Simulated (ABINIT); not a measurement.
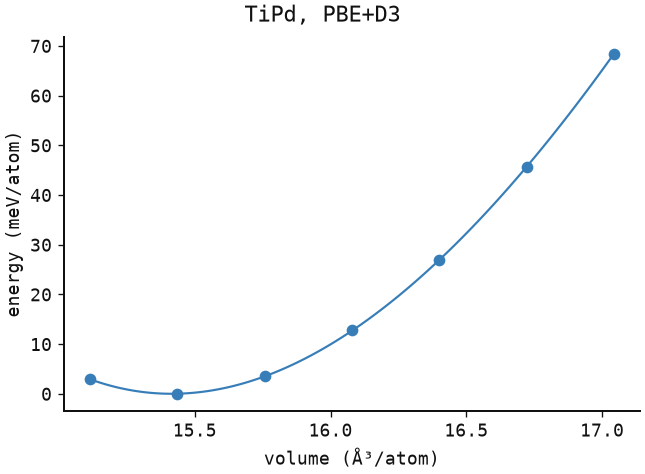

The plot gives the computed energy against volume for TiPd, space group Pm-3m (No. 221).

The given structure:
```
Pd Ti
1.0
     3.18000    0.00000    0.00000
     0.00000    3.18000    0.00000
     0.00000    0.00000    3.18000
Pd Ti
1 1
Direct
  0.00000 0.00000 0.00000
  0.50000 0.50000 0.50000
```

Method: plane-wave DFT, no spin polarisation; energies at scaled volumes of the given cell, shape and fractions fixed, counted from the fit's minimum, third-order Birch-Murnaghan fit (ABINIT 10.8.3). Level: PBE with D3.

- k mesh: 8×8×8
- occupations: Fermi–Dirac
- smearing width: 0.05 eV
- potentials: JTH PAW PBE v2.0
- wave cutoff: 598.7 eV
- program settings: ecut fine grid 1197.3 eV

**What equilibrium volume and bulk modulus follow from the curve?**

A third-order Birch–Murnaghan fit gives V0 = 15.41 Å³/atom, B0 = 154 GPa and B′ = 4.7.

Limits of the calculation: pressures at fixed basis lie under the slope of the energies.

The PBE+D3 equation of state behind this (2 atoms in its input) took 2.8 min on one thread of AMD EPYC 9R45 (Zen 5). Launch command: `abinit run.abi > log 2>&1`. The host was shared with other jobs.
